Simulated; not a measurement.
# Heat capacity of LuAs from its phonons

LuAs, cubic, space group Fm3̄m (No. 225); a = 5.610 Å. The phonons behind the curve were computed with PBEsol by linear response on a 4 × 4 × 4 mesh of wavevectors (a plane-wave cutoff of 420 eV and 12 × 12 × 12 k-points), at the computed lattice constants.

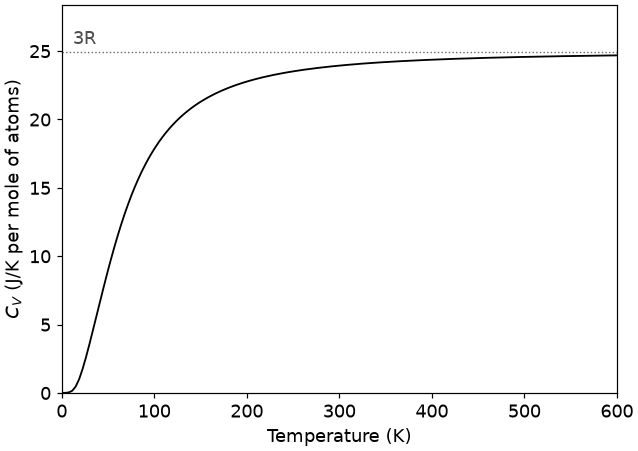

At 300 K the heat capacity is 23.9 J/K per mole of atoms, 96 % of the classical 3R = 24.9. Half of 3R is reached at 65 K and 90 % at 186 K. The highest phonon frequency is 209 cm⁻¹, which corresponds to 300 K: far below that temperature the stiffest modes are hardly excited. The calculation is harmonic and at constant volume, so a measured heat capacity at constant pressure lies somewhat higher at high temperature.

Measured cost: 3.2 min on 4 threads of AMD EPYC 9R45 (Zen 5), shared host (DFPT phonons, PBEsol, LuAs, 2 atoms, k-mesh 12×12×12, cutoff 420 eV, q-mesh 4×4×4).
